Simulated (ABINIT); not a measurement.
# Run report: SnPt, phonon calculation (part 1 of 2)

The run: phonon calculation of SnPt (P6₃/mmc, 4 atoms in the cell). Method and program: Kohn-Sham DFT of a periodic cell, LDA, PseudoDojo NC SR LDA v0.4.1 standard, no spin polarisation (ABINIT 10.8.3).

The structure derives from an entry of the Crystallography Open Database.

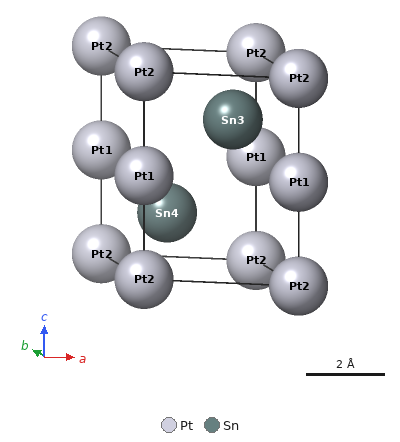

Fig. 1: The structure as given in the input (spheres-only view of the cell of the calculation, seen slightly off an axis; atoms are numbered from 1 in the order of the input). An atom can appear more than once, as a periodic image.

**Key numbers**

| quantity | value |
| --- | --- |
| outcome | converged |
| space group (tolerance 0.01 Å) | P6₃/mmc (194) |
| electrons treated | 64 |
| free energy | −11391.2184 eV |
| Fermi energy | 10.596 eV |
| gap on the k-point mesh | none (metallic) |
| pressure | 0.15 GPa |
| largest force (length of the vector) | under 0.001 eV/Å |
| hardware | 4 threads of Intel Xeon (Sapphire Rapids), 32 GiB of memory available, shared host |

**Notes**

Points of doubt noted for this run: k mesh coarse for metal response. Spin–orbit coupling is left out, which matters for Pt.

**The input**
```
# Datasets
ndtset 2

# Pseudopotentials
pp_dirpath "./"
pseudos "Pt.upf, Sn.upf"

# Structure
acell 7.7404961998 7.7404961871 10.2076339243
rprim
     1.0000000000     0.0000000000     0.0000000000
    -0.4999999996     0.8660254040     0.0000000000
     0.0000000000     0.0000000000     1.0000000000
ntypat 2
znucl 78 50
natom 4
typat 1 1 2 2
chkprim 0
chksymtnons 0
tolsym 1.0e-6
xred
            0.0            0.0            1/2
            0.0            0.0            0.0
            2/3            1/3            3/4
            1/3            2/3            1/4

# Plane-wave basis
ecut 1088.455450 eV
ecutsm 0.5

# k points
ngkpt 8 8 4
nshiftk 1
shiftk 0.0 0.0 0.0

# Exchange and correlation
ixc 7

# Bands and occupations
nband 43
occopt 7
tsmear 0.2 eV

# SCF cycle
nstep 80

# Output
prteig 0
prtebands 0
prtwf 0
prtden 0
prtpot 0

# Dataset 1: ground state
kptopt1 1
tolvrs1 1.0e-15
prtwf1 1
tolwfr1 1.0e-14
nbdbuf1 4
nline1 6

# Dataset 2: response at q = 0 to atomic displacements
rfphon2 1
rfatpol2 1 4
rfdir2 1 1 1
getwfk2 1
kptopt2 2
nqpt2 1
qpt2 0.0 0.0 0.0
tolvrs2 1.0e-9
```

**File mrgddb.in**
```
merged_DDB
SnPt
2
runo_DS1_DDB
runo_DS2_DDB
```

**File anaddb.abi**
```
ddb_filepath "merged_DDB"
output_file "anaddb.abo"
outdata_prefix "ana"
asr 1
chneut 0
dipdip 0
dieflag 0
enunit 0
eivec 0
nph1l 1
qph1l 0.0 0.0 0.0 1.0
```

Run as:
```bash
mpirun --bind-to none -np 4 abinit run.abi > log 2>&1
mrgddb < mrgddb.in > mrgddb.log 2>&1
anaddb anaddb.abi > anaddb.log 2>&1
```

**Output**
```
.Version 10.8.3 of ABINIT
 DATASET    1 : space group P6_3/m m c (#194); Bravais hP (primitive hexag.)
================================================================================
 Values of the parameters that define the memory need for DATASET  1.
     intxc =       0    ionmov =       0      iscf =       7    lmnmax =       8
     lnmax =       8     mgfft =      60  mpssoang =       4    mqgrid =    3001
     natom =       4  nloc_mem =       1    nspden =       1   nspinor =       1
    nsppol =       1      nsym =      24    n1xccc =    2501    ntypat =       2
    occopt =       7   xclevel =       1
       mpw =        6415          nfft =      138240          nkpt =          30
================================================================================
================================================================================

 DATASET    2 : space group P6_3/m m c (#194); Bravais hP (primitive hexag.)
================================================================================
 Values of the parameters that define the memory need for DATASET  2 (RF).
     intxc =       0      iscf =       7    lmnmax =       8     lnmax =       8
     mgfft =      60  mpssoang =       4    mqgrid =    3001     natom =       4
  nloc_mem =       1    nspden =       1   nspinor =       1    nsppol =       1
      nsym =      24    n1xccc =    2501    ntypat =       2    occopt =       7
   xclevel =       1
      nfft =      138240          nkpt =         132
================================================================================
================================================================================

--------------------------------------------------------------------------------
------------- Echo of variables that govern the present computation ------------
--------------------------------------------------------------------------------
 -outvars: echo values of preprocessed input variables --------
            acell      7.7404961998E+00  7.7404961871E+00  1.0207633924E+01 Bohr
              amu      1.95080000E+02  1.18710000E+02
          chkprim           0
      chksymtnons           0
             ecut      4.00000000E+01 Hartree
           ecutsm      5.00000000E-01 Hartree
           getwfk1          0
           getwfk2          1
                       outvar_i_n : Printing only first  50 k-points.
              ixc           7
           jdtset        1    2
                       outvar_i_n : Printing only first  50 k-points.
           kptopt1          1
           kptopt2          2
         kptrlatt        8    0    0      0    8    0      0    0    4
          kptrlen      4.08305357E+01
            natom           4
            nband1         43
            nband2         43
           nbdbuf1          4
           nbdbuf2          2
           ndtset           2
            ngfft          48      48      60
             nkpt1         30
             nkpt2        132
            nline1          6
            nline2          4
             nqpt1          0
             nqpt2          1
            nstep          80
             nsym          24
           ntypat           2
                       prtocc : prtvol=0, do not print more k-points.
           occopt           7
        optdriver1          0
        optdriver2          1
           prtden           0
        prtebands           0
           prteig           0
            prtwf1          1
            prtwf2          0
           rfphon1          0
           rfphon2          1
            rprim      1.0000000000E+00  0.0000000000E+00  0.0000000000E+00
                      -4.9999999960E-01  8.6602540400E-01  0.0000000000E+00
                       0.0000000000E+00  0.0000000000E+00  1.0000000000E+00
          spgroup         194
           tolsym      1.00000000E-06
           tolvrs1     1.00000000E-15
           tolvrs2     1.00000000E-09
           tolwfr1     1.00000000E-14
           tolwfr2     0.00000000E+00
           tsmear      7.34986444E-03 Hartree
            typat      1  1  2  2
                       outvars : Printing only first  50 k-points.
           xangst      0.0000000000E+00  0.0000000000E+00  2.7008236232E+00
                       0.0000000000E+00  0.0000000000E+00  0.0000000000E+00
                       2.0480470953E+00  1.1824405392E+00  4.0512354347E+00
                       3.3324753140E-09  2.3648810783E+00  1.3504118116E+00
            xcart      0.0000000000E+00  0.0000000000E+00  5.1038169622E+00
                       0.0000000000E+00  0.0000000000E+00  0.0000000000E+00
                       3.8702481030E+00  2.2344887792E+00  7.6557254432E+00
                       6.2974656649E-09  4.4689775584E+00  2.5519084811E+00
             xred      0.0000000000E+00  0.0000000000E+00  5.0000000000E-01
                       0.0000000000E+00  0.0000000000E+00  0.0000000000E+00
                       6.6666666667E-01  3.3333333333E-01  7.5000000000E-01
                       3.3333333333E-01  6.6666666667E-01  2.5000000000E-01
            znucl       78.00000   50.00000

================================================================================

 chkinp: Checking input parameters for consistency, jdtset=   1.

 chkinp: Checking input parameters for consistency, jdtset=   2.

================================================================================
== DATASET  1 ==================================================================

--- !DatasetInfo
iteration_state: {dtset: 1, }
dimensions: {natom: 4, nkpt: 30, mband: 43, nsppol: 1, nspinor: 1, nspden: 1, mpw: 6415, }
cutoff_energies: {ecut:  40.0, pawecutdg:  -1.0, }
electrons: {nelect:   6.40000000E+01, charge:   0.00000000E+00, occopt:   7.00000000E+00, tsmear:   7.34986444E-03, }
meta: {optdriver: 0, ionmov: 0, optcell: 0, iscf: 7, paral_kgb: 0, }
...

 Exchange-correlation functional for the present dataset will be:
  LDA: Perdew-Wang 92 LSD fit to Ceperley-Alder data - ixc=7
  J.P.Perdew and Y.Wang, PRB 45, 13244 (1992)

 Real(R)+Recip(G) space primitive vectors, cartesian coordinates (Bohr,Bohr^-1):
 R(1)=  7.7404962  0.0000000  0.0000000  G(1)=  0.1291907  0.0745883  0.0000000
 R(2)= -3.8702481  6.7034663  0.0000000  G(2)=  0.0000000  0.1491766  0.0000000
 R(3)=  0.0000000  0.0000000 10.2076339  G(3)=  0.0000000  0.0000000  0.0979659
 Unit cell volume ucvol=  5.2965530E+02 bohr^3
 Angles (23,13,12)=  9.00000000E+01  9.00000000E+01  1.20000000E+02 degrees

 getcut: wavevector=  0.0000  0.0000  0.0000  ngfft=  48  48  60
         ecut(hartree)=     40.000   => boxcut(ratio)=   2.06458

--- Pseudopotential description ------------------------------------------------
- pspini: atom type   1  psp file is ./Pt.upf
  78.00000  18.00000  180309                  znucl, zion, pspdat
12 -1012 3 -1 1340                            pspcod,pspxc,lmax,lloc,mmax
     nproj     2     2     2     2

- pspini: atom type   2  psp file is ./Sn.upf
  50.00000  14.00000  180309                  znucl, zion, pspdat
12 -1012 2 -1 1608                            pspcod,pspxc,lmax,lloc,mmax
     nproj     2     2     2     0

   7.55372289E+03                                ecore*ucvol(ha*bohr**3)
--------------------------------------------------------------------------------

================================================================================

--- !BeginCycle
iteration_state: {dtset: 1, }
solver: {iscf: 7, nstep: 80, nline: 6, wfoptalg: 0, }
tolerances: {tolwfr: 1.00E-14, tolvrs: 1.00E-15, }
...

     iter   Etot(hartree)      deltaE(h)  residm     vres2
 ETOT  1  -418.47593554735    -4.185E+02 7.269E-02 2.702E+02
 ETOT  2  -418.51002340958    -3.409E-02 6.604E-05 7.046E+02
 ETOT  3  -418.61902512498    -1.090E-01 6.230E-04 2.798E+00
 ETOT  4  -418.61954671683    -5.216E-04 1.945E-06 6.439E-02
 ETOT  5  -418.61955494021    -8.223E-06 5.862E-08 1.990E-03
 ETOT  6  -418.61955522488    -2.847E-07 2.204E-09 9.227E-06
 ETOT  7  -418.61955522540    -5.220E-10 3.192E-11 2.233E-07
 ETOT  8  -418.61955522541    -1.398E-11 1.015E-12 4.948E-09
 ETOT  9  -418.61955522542    -8.981E-12 5.757E-14 3.674E-10
 ETOT 10  -418.61955522542     1.307E-12 9.199E-15 1.966E-11
 ETOT 11  -418.61955522542     1.705E-13 9.593E-15 1.455E-12
 ETOT 12  -418.61955522541     1.046E-11 9.835E-15 6.308E-15
 ETOT 13  -418.61955522543    -1.427E-11 9.838E-15 1.709E-16

 At SCF step   13  max residual=  9.84E-15 < tolwfr=  1.00E-14 AND vres2   =  1.71E-16 < tolvrs=  1.00E-15 =>converged.

 Cartesian components of stress tensor (hartree/bohr^3)
  sigma(1 1)= -2.76186881E-06  sigma(3 2)=  0.00000000E+00
  sigma(2 2)= -2.76179387E-06  sigma(3 1)=  0.00000000E+00
  sigma(3 3)= -1.00822890E-05  sigma(2 1)= -3.79391471E-11

--- !ResultsGS
iteration_state: {dtset: 1, }
comment   : Summary of ground state results
lattice_vectors:
- [  7.7404962,   0.0000000,   0.0000000, ]
- [ -3.8702481,   6.7034663,   0.0000000, ]
- [  0.0000000,   0.0000000,  10.2076339, ]
lattice_lengths: [   7.74050,    7.74050,   10.20763, ]
lattice_angles: [ 90.000,  90.000, 120.000, ] # degrees, (23, 13, 12)
lattice_volume:   5.2965530E+02
convergence: {deltae: -1.427E-11, res2:  1.709E-16, residm:  9.838E-15, diffor: null, }
etotal    :  -4.18619555E+02
entropy   :   0.00000000E+00
fermie    :   3.89393521E-01
cartesian_stress_tensor: # hartree/bohr^3
- [ -2.76186881E-06,  -3.79391471E-11,   0.00000000E+00, ]
- [ -3.79391471E-11,  -2.76179387E-06,   0.00000000E+00, ]
- [  0.00000000E+00,   0.00000000E+00,  -1.00822890E-05, ]
pressure_GPa:   1.5305E-01
xred      :
- [  0.0000E+00,   0.0000E+00,   5.0000E-01, Pt]
- [  0.0000E+00,   0.0000E+00,   0.0000E+00, Pt]
- [  6.6667E-01,   3.3333E-01,   7.5000E-01, Sn]
- [  3.3333E-01,   6.6667E-01,   2.5000E-01, Sn]
cartesian_forces: # hartree/bohr
- [  1.11316697E-26,  -3.85612353E-27,  -0.00000000E+00, ]
- [  1.11316697E-26,  -3.85612353E-27,  -0.00000000E+00, ]
- [ -8.68270238E-26,  -8.99762140E-27,  -0.00000000E+00, ]
- [  6.45636844E-26,   1.67098685E-26,  -0.00000000E+00, ]
force_length_stats: {min:   1.17806519E-26, max:   8.72919770E-26, mean:   4.43860694E-26, }
...

 Integrated electronic density in atomic spheres:
 ------------------------------------------------
 Atom  Sphere_radius  Integrated_density
    1        2.00000         14.57554900
    2        2.00000         14.57554900
    3        2.00000         10.55548544
    4        2.00000         10.55548544
================================================================================

 ----iterations are completed or convergence reached----

 Mean square residual over all n,k,spin=   29.389E-16; max=  98.377E-16
 reduced coordinates (array xred) for    4 atoms
       0.000000000000      0.000000000000      0.500000000000
       0.000000000000      0.000000000000      0.000000000000
       0.666666666667      0.333333333333      0.750000000000
       0.333333333333      0.666666666667      0.250000000000
 rms dE/dt=  2.6919E-25; max dE/dt=  7.5825E-25; dE/dt below (all hartree)
    1       0.000000000000      0.000000000000      0.000000000000
    2       0.000000000000      0.000000000000      0.000000000000
    3       0.000000000000     -0.000000000000      0.000000000000
    4      -0.000000000000      0.000000000000      0.000000000000

 cartesian coordinates (angstrom) at end:
    1      0.00000000000000     0.00000000000000     2.70082362315769
    2      0.00000000000000     0.00000000000000     0.00000000000000
    3      2.04804709528454     1.18244053916782     4.05123543473653
    4      0.00000000333248     2.36488107833564     1.35041181157884

 cartesian forces (hartree/bohr) at end:
    1      0.00000000000000    -0.00000000000000    -0.00000000000000
    2      0.00000000000000    -0.00000000000000    -0.00000000000000
    3     -0.00000000000000    -0.00000000000000    -0.00000000000000
    4      0.00000000000000     0.00000000000000    -0.00000000000000
 frms,max,avg= 3.2074322E-26 8.6827024E-26   0.000E+00  0.000E+00  0.000E+00 h/b

 cartesian forces (eV/Angstrom) at end:
    1      0.00000000000000    -0.00000000000000    -0.00000000000000
    2      0.00000000000000    -0.00000000000000    -0.00000000000000
    3     -0.00000000000000    -0.00000000000000    -0.00000000000000
    4      0.00000000000000     0.00000000000000    -0.00000000000000
 frms,max,avg= 1.6493280E-24 4.4648251E-24   0.000E+00  0.000E+00  0.000E+00 e/A
 length scales=  7.740496199800  7.740496187100 10.207633924300 bohr
              =  4.096094187237  4.096094180516  5.401647246315 angstroms
 Fermi (or HOMO) energy (hartree) =   0.38939   Average Vxc (hartree)=  -0.46598
 Eigenvalues (hartree) for nkpt=  30  k points:
 kpt#   1, nband= 43, wtk=  0.00391, kpt=  0.0000  0.0000  0.0000 (reduced coord)
  -3.24732   -3.24672   -1.56873   -1.55867   -1.55867   -1.55746   -1.55746   -1.55633
  -0.40244   -0.40244   -0.40065   -0.40065   -0.40001   -0.39990   -0.39990   -0.39928
  -0.39859   -0.39859   -0.03764    0.14768    0.15781    0.17331    0.18703    0.18703
   0.23244    0.23244    0.26827    0.26827    0.31823    0.31823    0.43745    0.45202
   0.45202    0.52689    0.56391    0.58450    0.58450    0.60341    0.63532    0.63532
   0.71882    0.72244    0.72244
      occupation numbers for kpt#   1
   2.00000    2.00000    2.00000    2.00000    2.00000    2.00000    2.00000    2.00000
   2.00000    2.00000    2.00000    2.00000    2.00000    2.00000    2.00000    2.00000
   2.00000    2.00000    2.00000    2.00000    2.00000    2.00000    2.00000    2.00000
   2.00000    2.00000    2.00000    2.00000    2.00000    2.00000    0.00000    0.00000
   0.00000    0.00000    0.00000    0.00000    0.00000    0.00000    0.00000    0.00000
   0.00000    0.00000    0.00000
 prteigrs : prtvol=0 or 1, do not print more k-points.

--- !EnergyTerms
iteration_state     : {dtset: 1, }
comment             : Components of total free energy in Hartree
kinetic             :  1.68628326566007E+02
hartree             :  8.49892760290744E+01
xc                  : -9.09036744677310E+01
Ewald energy        : -2.83148253915095E+02
psp_core            :  1.42615827923181E+01
local_psp           : -2.83542294076707E+02
non_local_psp       : -2.89036796761945E+01
internal            : -4.18618716748327E+02
'-kT*entropy'       : -8.38477098643464E-04
total_energy        : -4.18619555225426E+02
total_energy_eV     : -1.13912184073598E+04
band_energy         : -3.33317398242346E+01
...

 Cartesian components of stress tensor (hartree/bohr^3)
  sigma(1 1)= -2.76186881E-06  sigma(3 2)=  0.00000000E+00
  sigma(2 2)= -2.76179387E-06  sigma(3 1)=  0.00000000E+00
  sigma(3 3)= -1.00822890E-05  sigma(2 1)= -3.79391471E-11

-Cartesian components of stress tensor (GPa)         [Pressure=  1.5305E-01 GPa]
- sigma(1 1)= -8.12569859E-02  sigma(3 2)=  0.00000000E+00
- sigma(2 2)= -8.12547810E-02  sigma(3 1)=  0.00000000E+00
- sigma(3 3)= -2.96631183E-01  sigma(2 1)= -1.11620824E-06

================================================================================
== DATASET  2 ==================================================================

--- !DatasetInfo
iteration_state: {dtset: 2, }
dimensions: {natom: 4, nkpt: 132, mband: 43, nsppol: 1, nspinor: 1, nspden: 1, mpw: 6415, }
cutoff_energies: {ecut:  40.0, pawecutdg:  -1.0, }
electrons: {nelect:   6.40000000E+01, charge:   0.00000000E+00, occopt:   7.00000000E+00, tsmear:   7.34986444E-03, }
meta: {optdriver: 1, rfphon: 1, }
...

 mkfilename : getwfk/=0, take file _WFK from output of DATASET   1.

 Exchange-correlation functional for the present dataset will be:
  LDA: Perdew-Wang 92 LSD fit to Ceperley-Alder data - ixc=7
  J.P.Perdew and Y.Wang, PRB 45, 13244 (1992)
```
